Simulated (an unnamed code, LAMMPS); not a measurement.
# Which site? N in place of O in amorphous 84HfO2-16Y2O3 (mol %) (83 atoms): runs compared

At which site of amorphous 84HfO2-16Y2O3 (mol %) (83 atoms) does N in place of O cost least, and what about the site decides it?

Computed with the unnamed code: Kohn-Sham DFT, PBE, PAW (set soft_2), plane waves.

## Step 1: The cell as built

The cell holds 83 atoms: 21 Hf, 8 Y and 54 O. Cell: a = 10.596 Å, b = 10.596 Å, c = 10.596 Å, α = 90.0°, β = 90.0°, γ = 90.0°. 83 atoms (21 Zr, 8 Er, 54 O) placed at random at 5.75 g/cm³, melted at 5000 K for 10 ps at fixed volume with the Morse and Coulomb pair potential with partial charges (Pedone, Malavasi, Menziani, Cormack and Segre, J. Phys. Chem. B 110, 11780 (2006)). Quenched from 5000 K to 300 K at 50 K/ps and fixed volume, held 5 ps, then minimised at fixed cell. Then Zr was replaced by Hf, Er was replaced by Y (the potential has no terms for the new elements, so the cell is a start for a DFT relaxation).

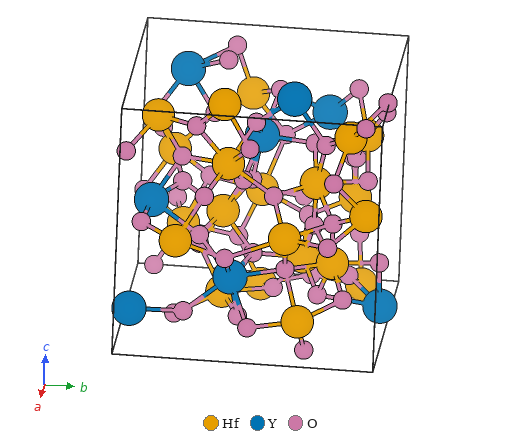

The cell as built. Some periodic images of atoms are drawn too.

What the set-up can't give: The quench rate of 50 K/ps far exceeds what a furnace or splat quench reaches, so expect more defects and frozen-in strain than in a real sample. The starting topology of bonds comes from the classical model, and needn't be the one that DFT or experiment would give. Sampling is at Γ alone, for a cell whose shortest periodic width is 11 Å. Spin–orbit coupling is left out, which matters for the levels of the heavy elements.

## Step 2: The reference run

The reference is a single point at the end of the relaxation.

Every defect cell starts from the geometry of this run and is relaxed in the fixed cell.

Its input, with most atom lines left out:

```yaml
crystal:
  lattice:
    - [10.5958, 0.0, 0.0]
    - [0.0, 10.5958, 0.0]
    - [0.0, 0.0, 10.5958]
  atoms:
    - { symbol: Hf, position: [0.18665, 0.50015, 0.01598] }
    - { symbol: Hf, position: [0.0332, 0.41717, 0.73277] }
    - { symbol: Hf, position: [0.44793, 0.34883, 0.41352] }
    - { symbol: Hf, position: [0.87335, 0.34908, 0.99973] }
    - { symbol: Hf, position: [0.71859, 0.3759, 0.70272] }
    - { symbol: Hf, position: [0.93282, 0.69617, 0.17367] }
    - { symbol: Hf, position: [0.88851, 0.94238, 0.59067] }
    [... atom lines 8 to 83 left out ...]
kpoints:
  mp_grid: { grid: [1, 1, 1] }
hamiltonian:
  xc: pbe
scf:
  occupations: { method: fermi_dirac, width: 0.025 }
output:
  forces: true
  stress: true
  populations: true
  dos:
    method: { smearing: { sigma: 0.08 } }
    de: 0.1
    projected: { site_lists: { Hf: [Hf], O: [O], "Y": ["Y"] } }
  eigenvalues: true
  write_density: true
  write_potential: true
  volumetric_format: npy
```

```
free energy per atom   : -4719.5564 eV/atom
r.m.s. force component : 0.01254 eV/Å
pressure               : -4.59 GPa
```

Filled and empty levels are parted by 3.90 eV (at Γ alone); a semilocal functional tends to put such gaps too low. In a disordered cell it changes from sample to sample, and tail or defect levels can set it.

## Step 3: The runs

Each row is one run, on 4 threads of INTEL XEON PLATINUM 8581C at 2.10GHz (Emerald Rapids), shared host. The free energy is the program's total, comparable only between runs with the same functional, potentials and atoms.

```csv
run,atoms,outcome,"ionic steps, all passes",free energy (eV),time,host memory (GiB)
Single point at the start,83,converged,-,-391720.792,13 s,2.0
Relaxation,83,converged,16,-391723.178,2.6 min,2.0
Single point at the relaxed geometry,83,converged,-,-391723.178,21 s,2.0
"N on a site of O, site O46",83,converged,7,-391536.718,3.9 min,3.5
"N on a site of O, site O79",83,converged,14,-391536.971,6.3 min,3.5
"N on a site of O, site O33",83,converged,9,-391537.073,4.2 min,3.5
"N on a site of O, site O58",83,converged,11,-391536.988,5.5 min,3.5
"N on a site of O, site O67",83,converged,6,-391536.895,2.6 min,3.5
"N on a site of O, site O56",83,converged,7,-391537.034,3.1 min,3.5
"N on a site of O, site O72",83,converged,7,-391537.082,3.2 min,3.5
"N on a site of O, site O83",83,converged,9,-391537.066,3.6 min,3.5
"N on a site of O, site O64",83,converged,9,-391537.188,3.9 min,3.5
```

The surroundings of site O64, the cheapest one, after relaxation, nearest first, numbered as they follow in the input and with coordinates relative to it.

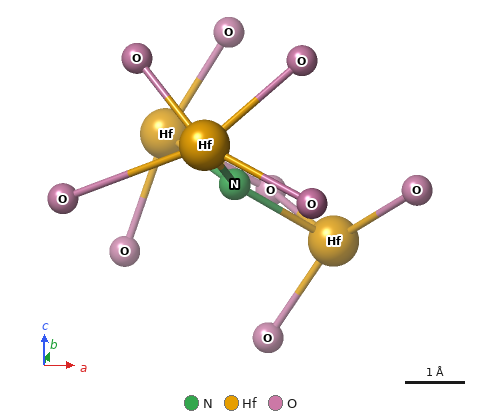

The atoms of the table, within 3.1 Å (arrows a, b, c point along x, y, z); some may hide others.

```csv
atom,x,y,z,distance (Å),bonds,moment (μB)
N64,-0.05,0.03,0.04,0.07,3,0.63
Hf11,1.57,0.92,-1.12,2.14,7,0.00
Hf5,-0.36,-1.86,1.25,2.27,6,0.00
Hf14,-1.50,1.78,0.35,2.36,6,0.00
O44,0.24,2.68,-0.79,2.81,4,0.00
O45,1.15,-0.77,2.55,2.91,4,0.02
O32,-0.49,2.04,2.16,3.01,3,0.04
O51,1.61,-2.50,0.52,3.02,3,0.00
O67,0.50,0.80,-2.89,3.04,4,0.01
O50,-2.11,1.45,-1.69,3.07,3,0.02
O82,-1.70,-0.82,2.42,3.07,3,0.00
O35,3.10,0.09,0.12,3.10,3,0.01
O75,-2.86,-1.24,-0.04,3.12,2,0.02
```

The column of bonds counts only the pairs O-Hf within 2.82 Å, O-Y within 3.00 Å, Hf-N within 2.88 Å; other neighbours, such as metal atoms beside each other in a compound, aren't counted, and periodic images can show an atom twice.

## Step 4: The sites compared

All these cells hold the same atoms, so their energies can be compared with no chemical potential.

```csv
site,neighbours,mean distance (Å),atoms within 6 Å,energy over the best site (eV),before relaxation (eV),gain on relaxing (eV),moment (μB)
O64,Hf3,2.21,61,0.00,0.00,0.15,1.0
O72,Y2Hf2,2.32,65,0.11,0.13,0.18,1.0
O33,Hf3,2.18,65,0.11,0.10,0.14,1.0
O83,YHf2,2.13,67,0.12,0.12,0.16,1.0
O56,YHf2,2.12,64,0.15,0.24,0.24,1.0
O58,Hf3,2.13,64,0.20,0.27,0.23,1.0
O79,Y2Hf2,2.34,69,0.22,0.19,0.13,1.0
O67,YHf3,2.25,66,0.29,0.28,0.14,1.0
O46,Hf2,1.94,67,0.47,0.52,0.20,1.0
```

Neighbours are those of the relaxed host within 2.82 Å (O-Hf), 3.00 Å (O-Y); other pairs aren't counted.

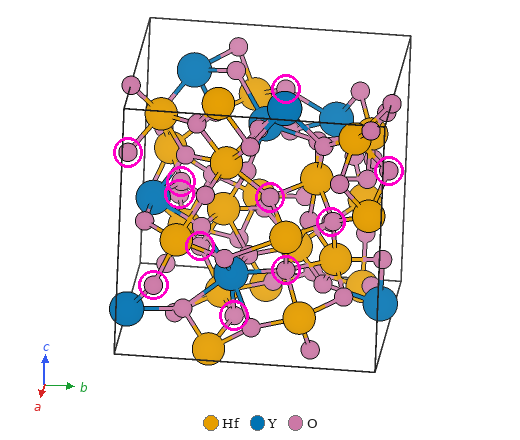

The relaxed cell with the tried sites ringed. Some periodic images of atoms are drawn too.

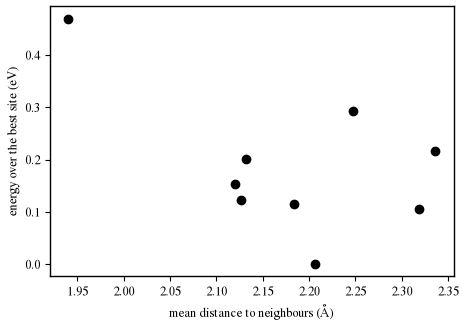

Site energy against the site's surroundings.

## Step 5: What came out

The cheapest site is O64 (3 neighbours, Hf3); the dearest, O46 (2 neighbours, Hf2), costs 0.47 eV more. By coordination the energies over the best site are 0.47 eV with 2 neighbours, 0.00 to 0.20 eV with 3 neighbours and 0.11 to 0.29 eV with 4 neighbours. Relaxation gains 0.13 to 0.24 eV and leaves the best site the same.

Caveats: Defects are neutral and interact with their images. The reference ran with fermi-dirac smearing of 0.025 eV, but 9 of the 9 defect cells with fermi-dirac smearing of 0.025 eV, spin polarised. In a disordered cell the relaxation can also rearrange atoms far from the site. In the spin-polarised runs the search for a state of lower energy was switched off. Only 9 of the 54 O sites were tried; unless symmetry makes the others alike to these, a cheaper one may exist. A local or semilocal functional tends to spread out the unpaired spin of such defects. The pressure of -4.6 GPa means that a free cell would contract at this level.

The DFT runs together took 39 min of wall time.

[Logs are printed without paths, hosts, clocks, repeated set-up lines and the standing remarks that a program may print on its own settings, such as how far it seeks lower states.]

[Hosts, paths, dates, database ids (printed as entryN), source tags and the programs' standing remarks are cut or masked in the printed files.]
